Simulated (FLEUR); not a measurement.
# CrCuO2: which magnetic order is lowest, part 3 of 4

A self-consistent run ends on one state, which hangs on the start. Several orders of CrCuO2 are started in FLEUR and their energies compared.

FLEUR MaX-R8.1; PBE with U = 3.5 eV on Cr d and U = 6 eV on Cu d; all-electron FLAPW, Dirac cores, scalar-relativistic bands.

So far. Step 2 (Order 1, typed as ferro ++): After 26 cycles the largest moment stands at 2.93 μB.

### 5. Order 4, typed as antiferro q=(0,1/2,1/2) +--+

Reversing part of the moments tests the sign of the couplings between them.

This order needs a doubled cell of 8 atoms. The mesh is halved along the doubled vector, so that both cells sample the same points.

inp.xml reads:

```
<?xml version="1.0" encoding="UTF-8" standalone="no"?>
<fleurInput fleurInputVersion="0.39">
   <comment>
      CrCuO2
   </comment>
   <calculationSetup>
      <cutoffs Kmax="4.4" Gmax="13.2" GmaxXC="13.2" numbands="0"/>
      <scfLoop itmax="120" minDistance="0.0001" maxIterBroyd="15" imix="Anderson" alpha="0.05" precondParam="0.0" spinf="2.0" sdNocoIR="T"/>
      <coreElectrons ctail="T" frcor="F" kcrel="0" coretail_lmax="0"/>
      <xcFunctional name="pbe" relativisticCorrections="F"/>
      <magnetism jspins="2"/>
      <soc l_soc="F" theta="0.0" phi="0.0" spav="F"/>
      <expertModes spex="0" secvar="F"/>
      <geometryOptimization l_f="F" forcealpha="1.0" forcemix="BFGS" epsdisp="0.00001" epsforce="0.00001"/>
      <ldaU l_linMix="F" mixParam="0.05" spinf="1.0"/>
   </calculationSetup>
   <cell>
      <bzIntegration valenceElectrons="74.0" mode="hist" fermiSmearingEnergy="0.00367493">
         <kPointListSelection listName="default-1"/>
         <xi:include xmlns:xi="http://www.w3.org/2001/XInclude" href="kpts.xml"> </xi:include>
      </bzIntegration>
      <xi:include xmlns:xi="http://www.w3.org/2001/XInclude" href="sym.xml"> </xi:include>
      <bulkLattice scale="1.0">
         <bravaisMatrix>
            <row-1>    2.8094558294428196     1.6220400793972072    10.7714389102200006</row-1>
            <row-2>   -5.6189116588856391     3.2440801587944144    21.5428778204400011</row-2>
            <row-3>   -2.8094558294428196    -1.6220400793972072    21.5428778204400011</row-3>
         </bravaisMatrix>
      </bulkLattice>
   </cell>
   <atomSpecies>
      <species name="Chromium (3.000" element="Cr" atomicNumber="24">
         <mtSphere radius="2.44" gridPoints="807" logIncrement="0.015"/>
         <atomicCutoffs lmax="10" lnonsphr="8"/>
         <electronConfig flipSpins="F">
            <coreConfig>(1s1/2) (2s1/2) (2p1/2) (2p3/2)</coreConfig>
            <valenceConfig>(3s1/2) (3p1/2) (3p3/2) (4s1/2) (3d3/2) (3d5/2)</valenceConfig>
            <stateOccupation state="(4s1/2)" spinUp="0.5" spinDown="0.5"/>
            <stateOccupation state="(3d3/2)" spinUp="1.0" spinDown="1.0"/>
            <stateOccupation state="(3d5/2)" spinUp="3.0" spinDown="0.0"/>
         </electronConfig>
         <energyParameters s="4" p="4" d="3" f="4"/>
         <ldaU l="2" U="3.5" J="0.0" l_amf="F"/>
         <lo type="SCLO" l="0" n="3" eDeriv="0"/>
         <lo type="SCLO" l="1" n="3" eDeriv="0"/>
      </species>
      <species name="Chromium (-3.000" element="Cr" atomicNumber="24">
         <mtSphere radius="2.44" gridPoints="807" logIncrement="0.015"/>
         <atomicCutoffs lmax="10" lnonsphr="8"/>
         <electronConfig flipSpins="F">
            <coreConfig>(1s1/2) (2s1/2) (2p1/2) (2p3/2)</coreConfig>
            <valenceConfig>(3s1/2) (3p1/2) (3p3/2) (4s1/2) (3d3/2) (3d5/2)</valenceConfig>
            <stateOccupation state="(4s1/2)" spinUp="0.5" spinDown="0.5"/>
            <stateOccupation state="(3d3/2)" spinUp="1.0" spinDown="1.0"/>
            <stateOccupation state="(3d5/2)" spinUp="0.0" spinDown="3.0"/>
         </electronConfig>
         <energyParameters s="4" p="4" d="3" f="4"/>
         <ldaU l="2" U="3.5" J="0.0" l_amf="F"/>
         <lo type="SCLO" l="0" n="3" eDeriv="0"/>
         <lo type="SCLO" l="1" n="3" eDeriv="0"/>
      </species>
      <species name="Copper (Cu-1.001" element="Cu" atomicNumber="29">
         <mtSphere radius="2.17" gridPoints="717" logIncrement="0.017"/>
         <atomicCutoffs lmax="8" lnonsphr="6"/>
         <electronConfig flipSpins="F">
            <coreConfig>(1s1/2) (2s1/2) (2p1/2) (2p3/2) (3s1/2) (3p1/2) (3p3/2)</coreConfig>
            <valenceConfig>(4s1/2) (3d3/2) (3d5/2)</valenceConfig>
            <stateOccupation state="(4s1/2)" spinUp="0.0" spinDown="1.0"/>
         </electronConfig>
         <energyParameters s="4" p="4" d="3" f="4"/>
         <ldaU l="2" U="6.0" J="0.0" l_amf="F"/>
      </species>
      <species name="Copper (Cu1.001" element="Cu" atomicNumber="29">
         <mtSphere radius="2.17" gridPoints="717" logIncrement="0.017"/>
         <atomicCutoffs lmax="8" lnonsphr="6"/>
         <electronConfig flipSpins="F">
            <coreConfig>(1s1/2) (2s1/2) (2p1/2) (2p3/2) (3s1/2) (3p1/2) (3p3/2)</coreConfig>
            <valenceConfig>(4s1/2) (3d3/2) (3d5/2)</valenceConfig>
            <stateOccupation state="(4s1/2)" spinUp="1.0" spinDown="0.0"/>
         </electronConfig>
         <energyParameters s="4" p="4" d="3" f="4"/>
         <ldaU l="2" U="6.0" J="0.0" l_amf="F"/>
      </species>
      <species name="Oxygen (O)" element="O" atomicNumber="8">
         <mtSphere radius="1.23" gridPoints="407" logIncrement="0.026"/>
         <atomicCutoffs lmax="6" lnonsphr="4"/>
         <electronConfig flipSpins="F">
            <coreConfig>(1s1/2)</coreConfig>
            <valenceConfig>(2s1/2) (2p1/2) (2p3/2)</valenceConfig>
            <stateOccupation state="(2p1/2)" spinUp="0.666667" spinDown="0.666667"/>
            <stateOccupation state="(2p3/2)" spinUp="1.333333" spinDown="1.333333"/>
         </electronConfig>
         <energyParameters s="2" p="2" d="3" f="4"/>
      </species>
   </atomSpecies>
   <atomGroups>
      <atomGroup species="Chromium (3.000">
         <relPos label="                   1">1.000/2.000 .0000000000 1.000/2.000</relPos>
         <force calculate="T" relaxXYZ="TTT"/>
      </atomGroup>
      <atomGroup species="Chromium (-3.000">
         <relPos label="                   2">1.000/2.000 1.000/2.000 1.000/2.000</relPos>
         <force calculate="T" relaxXYZ="TTT"/>
      </atomGroup>
      <atomGroup species="Copper (Cu-1.001">
         <relPos label="                   3">.0000000000 .0000000000 .0000000000</relPos>
         <force calculate="T" relaxXYZ="TTT"/>
      </atomGroup>
      <atomGroup species="Copper (Cu1.001">
         <relPos label="                   4">.0000000000 1.000/2.000 .0000000000</relPos>
         <force calculate="T" relaxXYZ="TTT"/>
      </atomGroup>
      <atomGroup species="Oxygen (O)">
         <relPos label="                   5">.1079200000 .0000000000 .1079200000</relPos>
         <relPos label="                   7">-.1079200000 .0000000000 -.1079200000</relPos>
         <force calculate="T" relaxXYZ="TTT"/>
      </atomGroup>
      <atomGroup species="Oxygen (O)">
         <relPos label="                   6">.1079200000 1.000/2.000 .1079200000</relPos>
         <relPos label="                   8">-.1079200000 1.000/2.000 -.1079200000</relPos>
         <force calculate="T" relaxXYZ="TTT"/>
      </atomGroup>
   </atomGroups>
   <output dos="F" band="F" slice="F">
      <bandDOS minEnergy="-.5*Htr" maxEnergy="0.5*Htr" sigma="0.015" storeEVData="T"/>
      <plotting iplot="0" polar="F">
         <plot TwoD="T" vec1="  1.0  0.0  0.0" vec2="  0.0  1.0  0.0" vec3="  0.0  0.0  1.0" zero="  0.0  0.0  0.0" file="plot"/>
      </plotting>
      <moessbauerParams electricFieldGradient="F" isomerShift="F" coreHyperfine="F" valenceHyperfine="F"/>
   </output>
</fleurInput>
```

crystal.txt reads:

```
CrCuO2
&input film=F cartesian=F /
1.48670000000  0.85834664520  5.70000000000
-2.97340000000  1.71669329040  11.40000000000
-1.48670000000  -0.85834664520  11.40000000000
1.8897261246
1.0 1.0 1.0

8
24 0.50000000000  0.00000000000  0.50000000000 : 3.000
24 0.50000000000  0.50000000000  0.50000000000 : -3.000
29 0.00000000000  0.00000000000  0.00000000000 : -1.001
29 0.00000000000  0.50000000000  0.00000000000 : 1.001
8 0.10792000000  0.00000000000  0.10792000000
8 0.10792000000  0.50000000000  0.10792000000
8 0.89208000000  0.00000000000  0.89208000000
8 0.89208000000  0.50000000000  0.89208000000

&kpt div1=10 div2=5 div3=10 gamma=T /
```

Run with:

```console
$ OMP_NUM_THREADS=1 inpgen -f crystal.txt > inpgen.log  # inp.xml is then edited as shown
$ OMP_NUM_THREADS=1 mpirun -n 8 fleur_MPI > fleur.log
```

The program printed:

```text
[banner, memory and clock lines left out]
Welcome to FLEUR        (www.flapw.de)
      MaX-Release 8.1          (www.max-centre.eu)

 ========== k-point set info ==========
 Selected k-point list: default-1
 k-point list type: mesh
 0 x 0 x 0
 Number of k points: 256

 [... set-up left out ...]
 no density matrix found ... skipping LDA+U
 Reset of history
 Iteration:     1   Distance:      43.38823464 me/bohr^3
 Iteration:     2   Distance:      33.47766268 me/bohr^3
 Iteration:     3   Distance:      29.02253015 me/bohr^3
[...]
[... left out ...]
            <freeEnergy value="-5712.5588671984"/>
            <extrapolationTo0K value="-5712.5588671984"/>
         </totalEnergy>
         [... left out ...]
         <ldaUDensityMatrixConvergence>
            <distance spin="1" distance="0.041960"/>
            <distance spin="2" distance="0.041960"/>
         </ldaUDensityMatrixConvergence>
         <densityConvergence units="me/bohr^3">
            <chargeDensity spin="1" distance="0.3407612235"/>
            <chargeDensity spin="2" distance="0.3407612236"/>
            <overallChargeDensity distance="0.5105589261"/>
            <spinDensity distance="0.4514448237"/>
         </densityConvergence>
      </iteration>
```

Wall time 17 min (8 MPI ranks of Arm Neoverse N1, shared host); peak memory 1.7 GiB.

The run was cut off at its time limit.

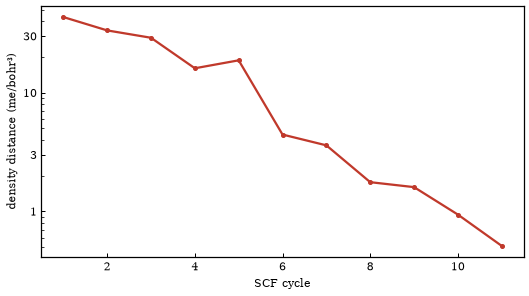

Distance of input and output densities by cycle.

After 11 cycles the density distance stands at 0.51 me/bohr³, still falling.

### 6. Run 5 (antiferro q=(1/2,1/2,1/2) +-+-)

Reversing part of the moments tests the sign of the couplings between them.

This order needs a doubled cell of 8 atoms. The mesh is halved along the doubled vector, so that both cells sample the same points. The k list default-1 (kpts.xml, not shown) is a Γ-centred 5×10×10 mesh.

inp.xml: that of step 5 with these lines changed.

```diff
@@ -24,5 +24,5 @@
          <bravaisMatrix>
-            <row-1>    2.8094558294428196     1.6220400793972072    10.7714389102200006</row-1>
-            <row-2>   -5.6189116588856391     3.2440801587944144    21.5428778204400011</row-2>
-            <row-3>   -2.8094558294428196    -1.6220400793972072    21.5428778204400011</row-3>
+            <row-1>    5.6189116588856391     3.2440801587944144    21.5428778204400011</row-1>
+            <row-2>    0.0000000000000000     3.2440801587944144    21.5428778204400011</row-2>
+            <row-3>    2.8094558294428196    -1.6220400793972072    21.5428778204400011</row-3>
          </bravaisMatrix>
@@ -61,2 +61,13 @@
       </species>
+      <species name="Copper (Cu1.001" element="Cu" atomicNumber="29">
+         <mtSphere radius="2.17" gridPoints="717" logIncrement="0.017"/>
+         <atomicCutoffs lmax="8" lnonsphr="6"/>
+         <electronConfig flipSpins="F">
+            <coreConfig>(1s1/2) (2s1/2) (2p1/2) (2p3/2) (3s1/2) (3p1/2) (3p3/2)</coreConfig>
+            <valenceConfig>(4s1/2) (3d3/2) (3d5/2)</valenceConfig>
+            <stateOccupation state="(4s1/2)" spinUp="1.0" spinDown="0.0"/>
+         </electronConfig>
+         <energyParameters s="4" p="4" d="3" f="4"/>
+         <ldaU l="2" U="6.0" J="0.0" l_amf="F"/>
+      </species>
       <species name="Copper (Cu-1.001" element="Cu" atomicNumber="29">
@@ -68,13 +79,2 @@
             <stateOccupation state="(4s1/2)" spinUp="0.0" spinDown="1.0"/>
-         </electronConfig>
-         <energyParameters s="4" p="4" d="3" f="4"/>
-         <ldaU l="2" U="6.0" J="0.0" l_amf="F"/>
-      </species>
-      <species name="Copper (Cu1.001" element="Cu" atomicNumber="29">
-         <mtSphere radius="2.17" gridPoints="717" logIncrement="0.017"/>
-         <atomicCutoffs lmax="8" lnonsphr="6"/>
-         <electronConfig flipSpins="F">
-            <coreConfig>(1s1/2) (2s1/2) (2p1/2) (2p3/2) (3s1/2) (3p1/2) (3p3/2)</coreConfig>
-            <valenceConfig>(4s1/2) (3d3/2) (3d5/2)</valenceConfig>
-            <stateOccupation state="(4s1/2)" spinUp="1.0" spinDown="0.0"/>
          </electronConfig>
@@ -97,3 +97,3 @@
       <atomGroup species="Chromium (3.000">
-         <relPos label="                   1">1.000/2.000 .0000000000 1.000/2.000</relPos>
+         <relPos label="                   1">-1.000/4.000 1.000/2.000 1.000/2.000</relPos>
          <force calculate="T" relaxXYZ="TTT"/>
@@ -101,3 +101,7 @@
       <atomGroup species="Chromium (-3.000">
-         <relPos label="                   2">1.000/2.000 1.000/2.000 1.000/2.000</relPos>
+         <relPos label="                   2">1.000/4.000 1.000/2.000 1.000/2.000</relPos>
+         <force calculate="T" relaxXYZ="TTT"/>
+      </atomGroup>
+      <atomGroup species="Copper (Cu1.001">
+         <relPos label="                   3">.0000000000 .0000000000 .0000000000</relPos>
          <force calculate="T" relaxXYZ="TTT"/>
@@ -105,7 +109,3 @@
       <atomGroup species="Copper (Cu-1.001">
-         <relPos label="                   3">.0000000000 .0000000000 .0000000000</relPos>
-         <force calculate="T" relaxXYZ="TTT"/>
-      </atomGroup>
-      <atomGroup species="Copper (Cu1.001">
-         <relPos label="                   4">.0000000000 1.000/2.000 .0000000000</relPos>
+         <relPos label="                   4">1.000/2.000 .0000000000 .0000000000</relPos>
          <force calculate="T" relaxXYZ="TTT"/>
@@ -113,4 +113,3 @@
       <atomGroup species="Oxygen (O)">
-         <relPos label="                   5">.1079200000 .0000000000 .1079200000</relPos>
-         <relPos label="                   7">-.1079200000 .0000000000 -.1079200000</relPos>
+         <relPos label="                   5">-.0539600000 .1079200000 .1079200000</relPos>
          <force calculate="T" relaxXYZ="TTT"/>
@@ -118,4 +117,11 @@
       <atomGroup species="Oxygen (O)">
-         <relPos label="                   6">.1079200000 1.000/2.000 .1079200000</relPos>
-         <relPos label="                   8">-.1079200000 1.000/2.000 -.1079200000</relPos>
+         <relPos label="                   6">.4460400000 .1079200000 .1079200000</relPos>
+         <force calculate="T" relaxXYZ="TTT"/>
+      </atomGroup>
+      <atomGroup species="Oxygen (O)">
+         <relPos label="                   7">-.4460400000 -.1079200000 -.1079200000</relPos>
+         <force calculate="T" relaxXYZ="TTT"/>
+      </atomGroup>
+      <atomGroup species="Oxygen (O)">
+         <relPos label="                   8">.0539600000 -.1079200000 -.1079200000</relPos>
          <force calculate="T" relaxXYZ="TTT"/>
```

crystal.txt reads:

```
CrCuO2
&input film=F cartesian=F /
2.97340000000  1.71669329040  11.40000000000
0.00000000000  1.71669329040  11.40000000000
1.48670000000  -0.85834664520  11.40000000000
1.8897261246
1.0 1.0 1.0

8
24 0.75000000000  0.50000000000  0.50000000000 : 3.000
24 0.25000000000  0.50000000000  0.50000000000 : -3.000
29 0.00000000000  0.00000000000  0.00000000000 : 1.001
29 0.50000000000  0.00000000000  0.00000000000 : -1.001
8 0.94604000000  0.10792000000  0.10792000000
8 0.44604000000  0.10792000000  0.10792000000
8 0.55396000000  0.89208000000  0.89208000000
8 0.05396000000  0.89208000000  0.89208000000

&kpt div1=5 div2=10 div3=10 gamma=T /
```

The program printed:

```text
[banner, memory and clock lines left out]
Welcome to FLEUR        (www.flapw.de)
      MaX-Release 8.1          (www.max-centre.eu)

 ========== k-point set info ==========
 Selected k-point list: default-1
 k-point list type: mesh
 0 x 0 x 0
 Number of k points: 144

 [... set-up left out ...]
 no density matrix found ... skipping LDA+U
 Reset of history
 Iteration:     1   Distance:      43.24624622 me/bohr^3
 Iteration:     2   Distance:      33.34411044 me/bohr^3
 Iteration:     3   Distance:      28.96361409 me/bohr^3
[...]
(+0.00001,-0.00035) (+0.00000,+0.00000) (-0.00002,-0.00004) (+0.95278,+0.00000) (+0.00002,-0.00003)
               (+0.00000,+0.00000) (+0.00001,+0.00035) (-0.00006,-0.00004) (+0.00002,+0.00003) (+0.93781,+0.00000)
            </densityMatrixFor>
            <densityMatrixFor spin="2" atomType="4" uIndex="4" l="2" U="6.00000000" J="0.00000000">
               (+0.93667,+0.00000) (-0.00002,+0.00003) (-0.00007,+0.00004) (-0.00001,+0.00036) (+0.00000,+0.00000)
               (-0.00002,-0.00003) (+0.95229,+0.00000) (+0.00002,-0.00004) (+0.00000,+0.00000) (-0.00001,-0.00036)
[... rest left out ...]
```

The job ended after 20 min (8 MPI ranks; peak memory 2.1 GiB).

The run was cut off at its time limit.

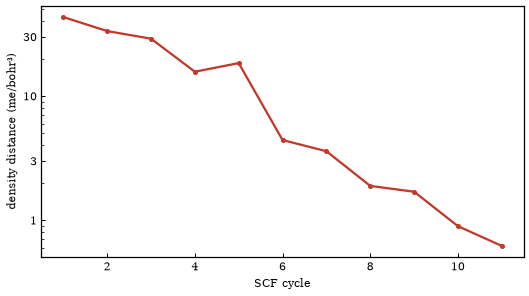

Distance of input and output densities by cycle.

After 11 cycles the density distance stands at 0.62 me/bohr³, still falling.

[end of part 3 of 4]

[Logs and program files are shortened in this print: banners, set-up blocks, solver, clock and traceback lines can be left out without a mark of their own.]

[Logs are printed without paths, hosts, clocks, repeated set-up lines and the standing remarks that a program may print on its own settings, such as how far it seeks lower states.]

[Hosts, paths, dates, database ids (printed as entryN), source tags and the programs' standing remarks are cut or masked in the printed files.]

[Where a cell is said to come from a database of computed structures, the database is the Materials Project.]
